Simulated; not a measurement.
**What TiAl (Pm-3m) distorts into**

Which phase does TiAl (Pm-3m) fall into along its unstable mode, and how much energy does it gain?

Main program and level: unnamed code; DFT PBEsol, scalar-relativistic, plane waves, PAW; PAW set soft_1.

The database entry behind the starting cell lists a temperature of 1381 K, so it need not match the best structure at ambient conditions.

## (1) Starting point

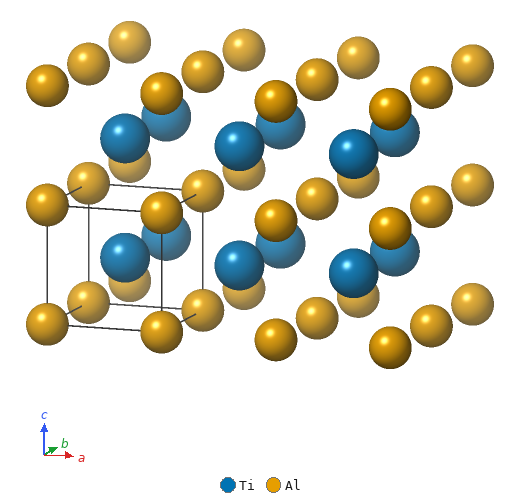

The cell as given, slightly off an axis (titanium blue, aluminium orange). 3×2×2 cells are drawn. Some periodic images of atoms are drawn too.

## (2) Phonons on a q mesh

The cell comes from relaxations at this level that are not shown. Stability and thermal properties need the whole zone. Linear response on a 4×4×4 q mesh gives force constants as far as a supercell of that size would.

The input, input.yaml:

```yaml
crystal:
  lattice:
    - [3.1556724881, 0.0, 0.0]
    - [0.0, 3.1556724881, 0.0]
    - [0.0, 0.0, 3.1556724881]
  atoms:
    - { symbol: Ti, position: [0.5, 0.5, 0.5] }
    - { symbol: Al, position: [0.0, 0.0, 0.0] }
kpoints:
  mp_grid: { grid: [16, 16, 16] }
hamiltonian:
  xc: pbesol
  pseudopotentials: { kind: paw, paw: { folder: soft_1 }, xc_functional: pbe }
scf:
  occupations: { method: methfessel_paxton, width: 0.2 }
output:
  eigenvalues: true
phonons:
  method: dfpt
  qmesh: [4, 4, 4]
  temperatures: { t_max: 1000, t_step: 50 }
  qpath:
    path:
      - [[0.0, 0.0, 0.0], [0.0, 0.5, 0.0], [0.5, 0.5, 0.0], [0.0, 0.0, 0.0], [0.5, 0.5, 0.5], [0.0, 0.5, 0.0]]
      - [[0.5, 0.5, 0.5], [0.5, 0.5, 0.0]]
    npoints: 10
```

The run is started by

```sh
dft run input.yaml --threads 4 --pin off --max-ram 10240MiB --backend cpu --events-out ev --progress --plain --runs-dir out
```

Numbers of over 12 decimals in the logs are rounded to 6 here.

Log:

```text
Engine: dft, aarch64-unknown-linux-gnu
Pseudopotentials: kind: paw
Pseudopotential: Ti, paw, valence charge 12, recommended cutoff 420 eV (normal), soft_1/Ti.paw
Pseudopotential: Al, paw, valence charge 3, recommended cutoff 420 eV (normal), soft_1/Al.paw
Functional definition: PBEsol
  exchange = pbesol_x
  correlation = pbesol_c
Crystal: 2 atoms, lattice volume = 31.425 Å³
Basis set: ecut = 420 eV, 619 PW (Γ), exchange–correlation on 48×48×48 points (8 copies of the dense FFT grid, shifted against one another)
Bands: 12, of which v1, the nominal top of the filled ones, is band 8 counted from 1 (7 counted from 0)
Symmetry: 48 space group operations
k-points: 165 of 4096
Non-local potential: Ti, projectors of the file, l = 0: 3, l = 1: 2, l = 2: 3, l = 3: 1
Non-local potential: Al, projectors of the file, l = 0: 2, l = 1: 2, l = 2: 1
PAW form: soft (Blöchl's): semilocal exchange-correlation on the pseudo side does not see the compensation charge
PAW frozen core: Ti, regenerated for the run's functional, and the local potential with it (the file was generated under x = pbe(κ = 0.804, μ = 0.219515), c = pbe(β = 0.066725))
PAW frozen core: Al, regenerated for the run's functional, and the local potential with it (the file was generated under x = pbe(κ = 0.804, μ = 0.219515), c = pbe(β = 0.066725))
PAW one-centre angular grid: Ti, 590 points (default); XC on 64 Gauss nodes
PAW one-centre angular grid: Al, 110 points (default); XC on 64 Gauss nodes
Initial density: superposition of atomic densities (chi_scale 0.1, normalization cell, long waves kept (reshape's long-wave potential 0.00 eV rms))
Initial wavefunctions: pseudopotential atomic-orbital guess
Functional: x = pbesol(κ = 0.804, μ = 0.123457), c = pbesol(β = 0.046)
SCF iter   1: F=—  HF=-2999.217555 eV  |F-HF|=—  |Δ(HF+E_count)|=         —  Δρ=4.50e-2  dr2=5.97e-1  ethr=3.10e-3  ⟨swp⟩=4.9  Hψ=9969  notcnv=0
preconditioner: auto → none  [metal: Δε(μ)=0.027 eV  Ē_g=5.681 eV  σ=0.200 eV  W_gap=0.12  n_scr=6 (ndim 8)  ℏωp=17.5 eV  f_vac=0.000  D(μ)=2.24/eV (n_scr^D=26)  sad-step TF]
SCF iter   2: F=—  HF=-2999.073208 eV  |F-HF|=—  |Δ(HF+E_count)|=   1.44e-1  S|Δr|=    0.00e0  Δρ=2.57e-2  dr2=2.04e-1  ethr=3.10e-3  ⟨swp⟩=2.0  Hψ=3898  notcnv=0  defer=13
SCF iter   3: F=—  HF=-2998.988733 eV  |F-HF|=—  |Δ(HF+E_count)|=   8.45e-2  S|Δr|=    0.00e0  Δρ=1.31e-3  dr2=4.54e-4  ethr=1.36e-3  ⟨swp⟩=2.7  Hψ=3523  notcnv=0  defer=14
SCF iter   4: F=—  HF=-2998.988650 eV  |F-HF|=—  |Δ(HF+E_count)|=   8.33e-5  S|Δr|=    0.00e0  Δρ=1.20e-4  dr2=1.67e-6  ethr=3.03e-6  ⟨swp⟩=2.3  Hψ=2699  notcnv=0  defer=14
SCF iter   5: F=—  HF=-2998.988655 eV  |F-HF|=—  |Δ(HF+E_count)|=   5.21e-6  S|Δr|=    0.00e0  Δρ=3.89e-5  dr2=3.06e-7  ethr=1.11e-8  ⟨swp⟩=2.0  Hψ=3239  notcnv=0  defer=15
SCF iter   6: F=—  HF=-2998.988655 eV  |F-HF|=—  |Δ(HF+E_count)|=   6.57e-8  S|Δr|=    0.00e0  Δρ=4.23e-6  dr2=4.76e-9  ethr=2.04e-9  ⟨swp⟩=2.0  Hψ=3053  notcnv=0  defer=15
SCF iter   7: F=-2998.988655 eV  HF=-2998.988655 eV  |F-HF|=2.27e-12  |Δ(HF+E_count)|=   1.61e-9  S|Δr|=    0.00e0  Δρ=2.02e-7  dr2=6.73e-12  ethr=1.00e-12  ⟨swp⟩=3.7  Hψ=8872  notcnv=0
the search or the solves at the SCF's close seem to have found levels that the self-consistency loop had missed (the run counts 3). By its estimate they hold under 1e-12 electrons; where the run keeps them, the occupations were computed again with them
SCF 1 converged in 7 iterations: F = -2998.988655 eV  dr2 = 6.73e-12
  greatest PAW one-centre occupation: 0.998 electrons in one spin orbital (limit 2), on the Ti atom at site 0 (counted from 0), in its partial waves of l = 0
phonons: the bands overlap, so this run is a metal and interpolates without the dipole-dipole term. If the crystal is really an insulator or semiconductor, its LO-TO splitting is missing
NSCF: frozen V_eff on 165 k-points
NSCF: frozen V_eff on 405 k-points
DFPT response loops at q = (0, 0, 0) (fractional): preconditioner auto → Kerker (q_TF=auto, 2.412 Å⁻¹) (partly filled bands, converged f_vac=0.000); β = 1.00, the filter's whole step (`scf.mixing.beta` (0.50) is not read by the response loops under this deck's `scf.mixing.preconditioner`; to damp them name `kerker` or `kerker_dos`, under which they read `scf.mixing.beta`, and type it under 1.00, their step now; both keys bind the ground state too); Broyden in place of MSR1
NSCF: frozen V_eff on 2592 k-points
DFPT response loops at q = (0, 0, 0.25) (fractional): mixed as the last ones told, above
NSCF: frozen V_eff on 1458 k-points
DFPT response loops at q = (0, 0, -0.5) (fractional): mixed as the last ones told, above
NSCF: frozen V_eff on 4608 k-points
DFPT response loops at q = (0, 0.25, 0.25) (fractional): mixed as the last ones told, above
NSCF: frozen V_eff on 2592 k-points
DFPT response loops at q = (0, 0.25, -0.5) (fractional): mixed as the last ones told, above
NSCF: frozen V_eff on 1458 k-points
DFPT response loops at q = (0, -0.5, -0.5) (fractional): mixed as the last ones told, above
NSCF: frozen V_eff on 4352 k-points
DFPT response loops at q = (0.25, 0.25, 0.25) (fractional): mixed as the last ones told, above
NSCF: frozen V_eff on 4608 k-points
DFPT response loops at q = (0.25, 0.25, -0.5) (fractional): mixed as the last ones told, above
NSCF: frozen V_eff on 2592 k-points
DFPT response loops at q = (0.25, -0.5, -0.5) (fractional): mixed as the last ones told, above
NSCF: frozen V_eff on 810 k-points
DFPT response loops at q = (-0.5, -0.5, -0.5) (fractional): mixed as the last ones told, above
SCF converged after 7 iterations
Stability not checked: this state was not tested for a lower state beside it, because cold or Methfessel-Paxton smearing, or corrected tetrahedra, fill the levels in a way that the test cannot read (fill_not_monotonic; see scf.lower_state_search)
Free energy (F): -2998.988655 eV
Harris-Foulkes:  -2998.988655 eV  (|F-HF|=2.27e-12)
Internal energy: -2998.985703 eV  (E = F + TS)
E sigma→0 (E₀):  -2998.987917 eV
Entropy (-TS):   -0.002952 eV (-1.476 meV/atom)
Fermi energy:    11.595981 eV
--- Per-component energies (eV) ---
  E_band       = -158.929500
  E_kinetic    = 305.034806
  E_local      = -1070.186515  (includes V_loc(G=0)·N_el)
  E_nonlocal   = 73.155416
  E_hartree    = 442.783773
  E_xc         = -153.318405
  E_vxc        = -175.183193  (∫ρ·V_xc dr)
  E_paw        = -1474.442480  (= ΣΔE_a)
  E_vpaw       = -177.317405  (= ΣTr[D̂ρ^β])
  E_aug_tail   = -0.000082  (compensation charges beyond the density's cutoff)
  E_ewald      = -1122.170738
  E_core_change = 0.158524  (= ΣΔE_core)
  E_smearing   = -0.002952  (= −TS)
  E_closure    = -0.000000  (closes the sum)
  Σ components = -2998.988655   (vs F -2998.988655, Δ=0.00e0)
--- Band table (eV; the first three rows and the last of 165) ---
  k-point 0: bands = [... 4 lower, 2.2419, 10.1040, 10.1040, 13.4387, 13.4387, 13.4387, 16.1127, 16.1127]
  k-point 1: bands = [... 4 lower, 2.3056, 10.0745, 10.1331, 13.3238, 13.3238, 13.4466, 15.8390, 16.2731]
  k-point 2: bands = [... 4 lower, 2.4950, 9.9575, 10.2176, 13.0460, 13.0460, 13.4692, 15.2606, 16.6887]
  k-point 164: bands = [... 4 lower, 8.4299, 8.4299, 8.4299, 12.3742, 14.5067, 14.5067, 14.5558, 14.5558]
--- Phonons (Γ-DFPT): 2 representative perturbations + reference (Σ response iterations 6) ---
  ASR residual: 1.050e-4 → 0.000e0 eV/Å²; symmetrization residual: 2.352e-6 eV/Å²
  ASR residual per site (eV/Å²): 1.05e-4 1.12e-5
  Γ frequencies (cm⁻¹): 0.00 0.00 0.00 322.98 322.98 322.98
--- Phonons (arbitrary-q DFPT): 10 irreducible q on the 4×4×4 mesh ---
  q = [0.0000, 0.0000, 0.0000] (star 1, of the zone-centre solve; hermiticity 7.11e-7, symmetrization 7.56e-13): -0.00 -0.00 -0.00 322.98 322.98 322.98
  q = [0.0000, 0.0000, 0.2500] (star 6, 4 solved perturbations in 4032 linear systems a pass and spin channel, the states on 1296 of 4096 k-point pairs; hermiticity 6.11e-7, symmetrization 2.01e-13): 112.03 112.03 127.43 304.98 305.64 305.64
  q = [0.0000, 0.0000, -0.5000] (star 3, 4 solved perturbations in 2268 linear systems a pass and spin channel, the states on 729 of 4096 k-point pairs; hermiticity 5.34e-14, symmetrization 6.28e-13): 206.28 206.28 212.30 259.58 264.68 264.68
  q = [0.0000, 0.2500, 0.2500] (star 12, 4 solved perturbations in 7056 linear systems a pass and spin channel, the states on 2304 of 4096 k-point pairs; hermiticity 4.94e-7, symmetrization 1.51e-14): -73.34 150.56 214.74 268.14 298.25 341.02
  q = [0.0000, 0.2500, -0.5000] (star 12, 6 solved perturbations on 1296 of 4096 k-point pairs; hermiticity 2.04e-7, symmetrization 1.40e-14): 70.71 107.26 210.92 272.58 322.45 325.21
  q = [0.0000, -0.5000, -0.5000] (star 3, 4 solved perturbations in 2268 linear systems a pass and spin channel, the states on 729 of 4096 k-point pairs; hermiticity 5.00e-7, symmetrization 5.41e-14): -123.39 -123.39 215.98 284.50 343.14 343.14
  q = [0.2500, 0.2500, 0.2500] (star 8, 2 solved perturbations on 2176 of 4096 k-point pairs; hermiticity 4.31e-7, symmetrization 2.68e-13): 105.75 105.75 186.93 299.91 315.96 315.96
  q = [0.2500, 0.2500, -0.5000] (star 12, 4 solved perturbations in 7056 linear systems a pass and spin channel, the states on 2304 of 4096 k-point pairs; hermiticity 4.29e-7, symmetrization 7.09e-13): 111.35 112.49 212.23 263.81 320.87 330.18
  q = [0.2500, -0.5000, -0.5000] (star 6, 4 solved perturbations in 4032 linear systems a pass and spin channel, the states on 1296 of 4096 k-point pairs; hermiticity 3.21e-7, symmetrization 2.08e-13): 64.90 64.90 222.99 261.67 314.88 314.88
  q = [-0.5000, -0.5000, -0.5000] (star 1, 2 solved perturbations on 405 of 4096 k-point pairs; hermiticity 1.60e-13, symmetrization 2.28e-12): 193.82 193.82 193.82 239.47 239.47 239.47
  sum rule: each row above includes the acoustic sum rule's correction from the zone centre's row sums; it moved no ω² by more than (0.77 cm⁻¹)²
  mesh force constants: q→R imaginary residual 4.23e-18; ASR residual 1.050e-4 → 0.000e0 eV/Å²; symmetrization residual 8.882e-15 eV/Å²
  interpolated dispersion: 62 rows × 6 modes
  density of states and harmonic sums: on the 20×20×20 q-mesh, interpolated from the force constants of a 4×4×4 supercell (no non-analytic term)
  largest difference from the sums on the solved wave vectors: F 9.83e-3 eV, S 1.91e-5 and C_V 9.21e-6 eV/K
  zero-point energy: 0.079658 eV/cell   skipped modes (ω ≤ 0): 132, of them read as no rigid motion or as one in doubt: 129 (4.348e-1 modes/cell left out, lowest -123.39 cm⁻¹)   left out of the sums: 7.25e-2 of the cell's modes: C_V's classical limit lies that fraction below 3 k_B per atom; for a crystal, a wire or a layer, F and S can be off by more, and a phonons.interpolated_qmesh denser along its periods is the remedy for the sampling
```

Wall time 5.4 min (4 threads of Arm Neoverse V1, shared host); peak memory 2.3 GiB; 21 min of CPU time.

In the SCF lines HF is the Harris–Foulkes energy and dr2 the Hartree energy of the density residual, in eV; the loop may stop once dr2 is under the threshold and the program's other checks hold. Hψ counts applications of the Hamiltonian.

Numbers from this step:

| Quantity | Value |
| --- | --- |
| volume per atom | 15.71 Å³ |
| gap on the k-mesh | 0 eV |
| sum-rule residual before enforcement | 1.05e-4 eV/Å² |
| lowest frequency on the path | -123.4 cm⁻¹ |
| point group | m-3m |
| highest frequency on the path or at a solved wavevector | 345.7 cm⁻¹ |
| highest optical mode at the zone centre (no LO-TO term) | 323.0 cm⁻¹ |
| lowest optical zone-centre mode | 323.0 cm⁻¹ |
| lowest mode on the q mesh (acoustic modes at Γ apart) | -123.4 cm⁻¹ |

Frequencies (cm⁻¹) solved at each irreducible wavevector; negative means imaginary. Frequencies by wavevector, by row:

| q in reciprocal lattice units | star | mode 1 | mode 2 | mode 3 | mode 4 | mode 5 | mode 6 |
| --- | --- | --- | --- | --- | --- | --- | --- |
| 0 0 0 | 1 | 0 | 0 | 0 | 323 | 323 | 323 |
| 0 0 0.25 | 6 | 112 | 112 | 127.4 | 305 | 305.6 | 305.6 |
| 0 0 -0.5 | 3 | 206.3 | 206.3 | 212.3 | 259.6 | 264.7 | 264.7 |
| 0 0.25 0.25 | 12 | -73.3 | 150.6 | 214.7 | 268.1 | 298.2 | 341 |
| 0 0.25 -0.5 | 12 | 70.7 | 107.3 | 210.9 | 272.6 | 322.4 | 325.2 |
| 0 -0.5 -0.5 | 3 | -123.4 | -123.4 | 216 | 284.5 | 343.1 | 343.1 |
| 0.25 0.25 0.25 | 8 | 105.8 | 105.8 | 186.9 | 299.9 | 316 | 316 |
| 0.25 0.25 -0.5 | 12 | 111.3 | 112.5 | 212.2 | 263.8 | 320.9 | 330.2 |
| 0.25 -0.5 -0.5 | 6 | 64.9 | 64.9 | 223 | 261.7 | 314.9 | 314.9 |
| -0.5 -0.5 -0.5 | 1 | 193.8 | 193.8 | 193.8 | 239.5 | 239.5 | 239.5 |

Interpolated from a 4×4×4 q mesh. The phonon branches at the labelled points (cm⁻¹):

```
    point  branch 1  branch 2  branch 3  branch 4  branch 5  branch 6
        Γ         0         0         0       323       323       323
        X       206       206       212       260       265       265
        M      -123      -123       216       284       343       343
        Γ         0         0         0       323       323       323
        R       194       194       194       240       240       240
        X       206       206       212       260       265       265
jump to R       194       194       194       240       240       240
        M      -123      -123       216       284       343       343
```

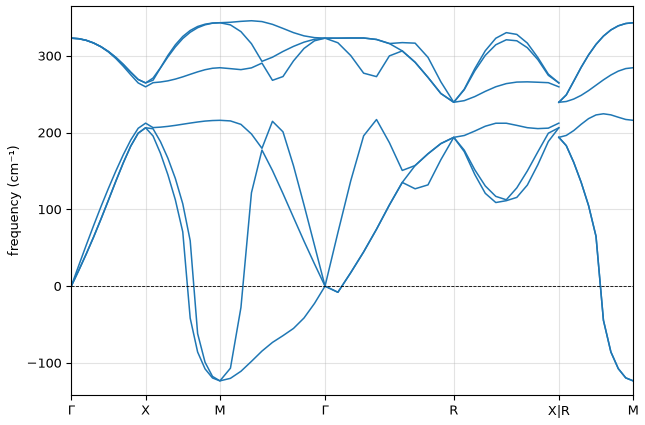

Phonon branches along the path.

Symmetry leaves 10 wavevectors to solve. The lowest mode among them, the acoustic zeros apart, lies at q = (0, -0.5, -0.5) and is imaginary, 123.4i cm⁻¹, so the energy falls along it.

## (3) The mode frozen in, largest atomic shift 0 Å

The mode followed lies at q = (0, -0.5, -0.5) with frequency 123.4i cm⁻¹ and is 2-fold degenerate, the softest among the wavevectors solved. At small amplitude the distorted cell has space group no. 10 by a symmetry search on the positions. The undistorted cell that holds it gives the zero of energy on the same k mesh.

System of this step: TiAl. It takes space group Pm-3m (No. 221, cubic). Conventional cell: a = 3.156 Å, b = 3.156 Å, c = 3.156 Å, α = 90.00°, β = 90.00°, γ = 90.00°. Nearest to Ti lie 8 Al at 2.73 Å. Nearest to Al lie 8 Ti at 2.73 Å. Farther neighbours are not listed.

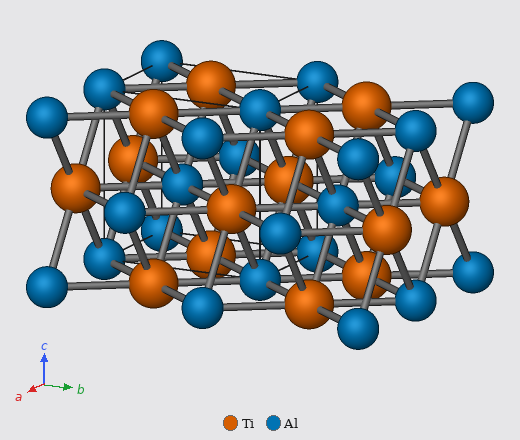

The cell of this step (titanium orange, aluminium blue). 2×2×1 cells are drawn. Some periodic images of atoms are drawn too.

input.yaml, the sections that differ from step 2:

```yaml
crystal:
  lattice:
    - [-3.1556724881, 0.0, 0.0]
    - [0.0, -3.1556724881, -3.1556724881]
    - [0.0, -3.1556724881, 3.1556724881]
  atoms:
    - { symbol: Ti, position: [0.5, 0.0, 0.5] }
    - { symbol: Ti, position: [0.5, 0.5, 0.0] }
    - { symbol: Al, position: [0.0, 1.0, 0.0] }
    - { symbol: Al, position: [0.0, 0.5, 0.5] }
kpoints:
  mp_grid: { grid: [14, 10, 10] }
output:
  forces: true
  stress: true
  eigenvalues: true
# hamiltonian, scf: as in step 2
# phonons: removed
```

Log:

```text
[...]
Crystal: 4 atoms, lattice volume = 62.850 Å³
Basis set: ecut = 420 eV, 1243 PW (Γ), exchange–correlation on 48×60×60 points (8 copies of the dense FFT grid, shifted against one another)
Bands: 19, of which v1, the nominal top of the filled ones, is band 15 counted from 1 (14 counted from 0)
Symmetry: 32 space group operations
[...]
k-points: 168 of 1400
[...]
--- Band table (eV; the first three rows and the last of 168) ---
  k-point 0: bands = [... 11 lower, 9.5007, 10.0906, 10.1041, 10.1056, 12.3000, 12.3000, 13.4399, 13.4399]
  k-point 1: bands = [... 11 lower, 9.5147, 10.0891, 10.1221, 10.5278, 12.2956, 12.3260, 13.2871, 13.3327]
  k-point 2: bands = [... 11 lower, 9.5554, 10.0420, 10.1581, 11.0431, 12.2892, 12.4020, 12.8709, 13.0897]
  k-point 167: bands = [... 11 lower, 9.4998, 9.5020, 9.5020, 10.0932, 10.0932, 12.2997, 12.2997, 12.3011]
[key lines of the parts left out:]
SCF converged after 7 iterations
Free energy (F): -5997.978811 eV
Fermi energy:    11.599444 eV
P = ⅓ Tr σ = -0.0194 GPa (-0.194 kbar)
```

The job ended after 2.8 s (4 threads; peak memory 0.45 GiB).

Numbers from this step:

| Item | Value |
| --- | --- |
| pressure | -0.01942 GPa |
| energy from the undistorted cell | 0 meV/atom |

The run ends at a pressure of -0.02 GPa.

## (4) The mode frozen in, largest atomic shift 0.22 Å

The atoms are moved along the unstable eigenvector, the largest shift by 0.22 Å, with the cell fixed.

input.yaml, the sections that differ from step 3:

```yaml
crystal:
  lattice:
    - [-3.1556724881, 0.0, 0.0]
    - [0.0, -3.1556724881, -3.1556724881]
    - [0.0, -3.1556724881, 3.1556724881]
  atoms:
    - { symbol: Ti, position: [0.5, 0.0209716784, 0.4555825987] }
    - { symbol: Ti, position: [0.5, 0.4790283216, 0.0444174013] }
    - { symbol: Al, position: [0.0, 0.9789527301, -0.044577502] }
    - { symbol: Al, position: [0.0, 0.5210472699, 0.544577502] }
# kpoints, hamiltonian, scf, output: as in step 3
```

Log:

```text
[...]
Crystal: 4 atoms, lattice volume = 62.850 Å³
Basis set: ecut = 420 eV, 1243 PW (Γ), exchange–correlation on 48×60×60 points (8 copies of the dense FFT grid, shifted against one another)
Bands: 19, of which v1, the nominal top of the filled ones, is band 15 counted from 1 (14 counted from 0)
Symmetry: 4 space group operations
[...]
k-points: 416 of 1400
[...]
--- Band table (eV; the first three rows and the last of 416) ---
  k-point 0: bands = [... 11 lower, 9.4392, 10.1238, 10.1526, 10.4581, 12.1879, 12.4053, 13.3303, 13.5851]
  k-point 1: bands = [... 11 lower, 9.2986, 10.1508, 10.3515, 10.6068, 12.1986, 12.4063, 13.2455, 13.4904]
  k-point 2: bands = [... 11 lower, 9.2885, 10.1677, 10.3923, 11.0129, 12.2211, 12.4200, 13.0429, 13.1274]
  k-point 415: bands = [... 11 lower, 9.2814, 9.4647, 9.4905, 10.3108, 10.5615, 12.1034, 12.4271, 12.5400]
[key lines of the parts left out:]
SCF converged after 8 iterations
Free energy (F): -5998.030643 eV
Fermi energy:    11.414482 eV
P = ⅓ Tr σ = 0.9070 GPa (9.070 kbar)
```

Run time: 9.4 s. Hardware: 4 threads; peak memory 0.65 GiB.

Numbers from this step:

```yaml
pressure: 0.9070 GPa
energy_from_the_undistorted_cell: -12.31 meV/atom
```

The energy, extrapolated to zero smearing, is -12.31 meV/atom against the undistorted cell.

The run ends at a pressure of 0.91 GPa, with forces up to 0.27 eV/Å.

## (5) Energy along the mode, all amplitudes (two of the runs are shown above)

An imaginary frequency means negative curvature, so the energy should fall and then rise again as anharmonic terms take over.

Numbers from this step:

```yaml
depth_at_the_lowest_point_sampled: 12.31 meV/atom
largest_atomic_shift_at_that_point: 0.22 Å
```

Energy from the parent against largest atomic shift:

```csv
largest atomic shift (Å),energy from the parent (meV/atom)
0.000,0
0.040,-1.50
0.080,-5.18
0.140,-11.4
0.220,-12.3
0.320,16.3
```

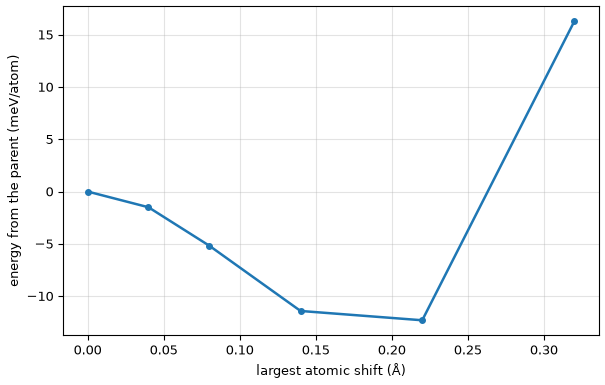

Energy from the parent, plotted against largest atomic shift.

Displacement at unit largest shift by atom:

```
atom  x (Å)   y (Å)   z (Å)   size
 Ti1  0.000   0.336  -0.938  0.996
 Ti2  0.000  -0.336   0.938  0.996
 Al3  0.000   0.941  -0.338  1.000
 Al4  0.000  -0.941   0.338  1.000
```

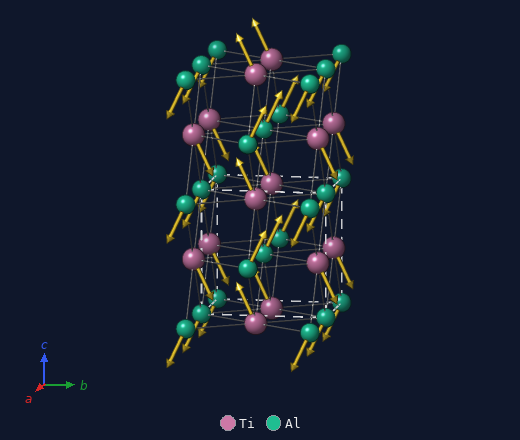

Displacement at unit largest shift as arrows, the longest 1.000 Å. 2×1×2 cells are drawn. Some periodic images of atoms are drawn too.

The lowest of the steps tried is at 0.22 Å, 12.3 meV/atom below the parent; the bottom of the well need not coincide with a step.

(Continued in part 2 of 2.)

[Logs are printed without paths, hosts, clocks, repeated set-up lines and the standing remarks that a program may print on its own settings, such as how far it seeks lower states.]

[Hosts, paths, dates, database ids (printed as entryN), source tags and the programs' standing remarks are cut or masked in the printed files.]
